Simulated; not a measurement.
# Band structure of SnO₂

A slab with the composition SnO₂, 12.7 Å thick, a = 3.181 Å and b = 6.689 Å in the plane. The plot shows bands calculated with the LDA functional (a plane-wave cutoff of 420 eV and 10 × 4 × 1 k-points). Dots are the computed points. Zero is the top of the valence band.

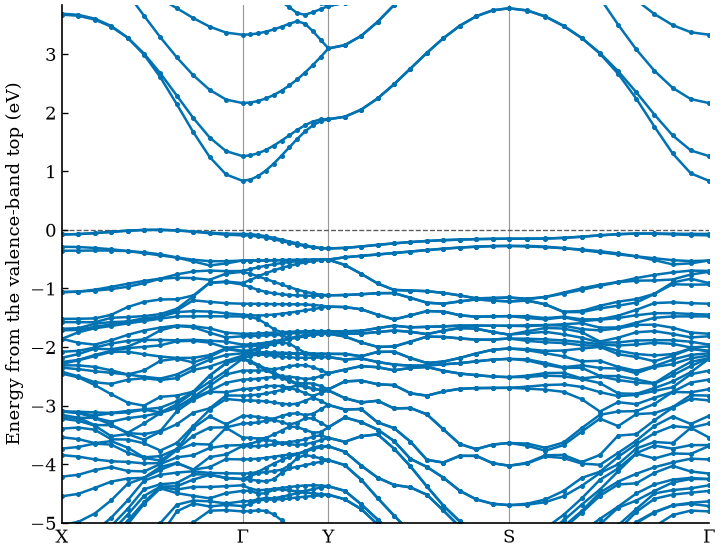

## Questions

1. Where on the path is the highest filled state?
2. Where is the bottom of the conduction band?
3. Is the gap on this path direct, and how large is it?

## Answers

1. Between Γ and X (about 45 % of the way from Γ).
2. At Γ.
3. Indirect, 0.84 eV; the smallest vertical gap is 0.91 eV.

Spin–orbit coupling is left out.

Run time: 66 s on 4 threads of Intel Xeon Platinum 8488C (Sapphire Rapids), shared host (SCF, fields at the nuclei and bands, LDA, SnO2, 24 atoms, k-mesh 10×4×1, cutoff 420 eV).
